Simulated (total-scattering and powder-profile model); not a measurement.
# Pair distribution function of Ba₃FeRu₂O₉

Ba₃FeRu₂O₉ in the hexagonal space group P6₃/mmc, with a = 5.813 Å and c = 14.139 Å (computed by DFT). The reduced pair distribution function G(r) below was computed from this structure for X-rays, with data up to Q = 22 Å⁻¹.

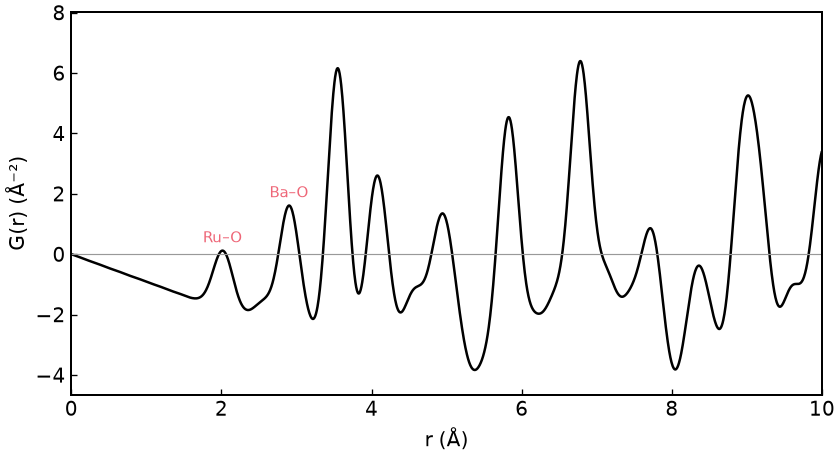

The first peak, at 2.01 Å, comes from Ru–O pairs: in the structure Ru has six O neighbours at 1.99 to 2.03 Å. Fe–O pairs at 2.06 Å lie under the same peak or beside it. Next come Ru–Ru pairs at 2.54 Å. Below the first distance there are no pairs, so G(r) falls along −4πρ₀r, here with ρ₀ = 0.073 atoms/Å³. With X-rays a pair counts by the product of its electrons: Ba–Ba weighs 49 times as much as O–O.
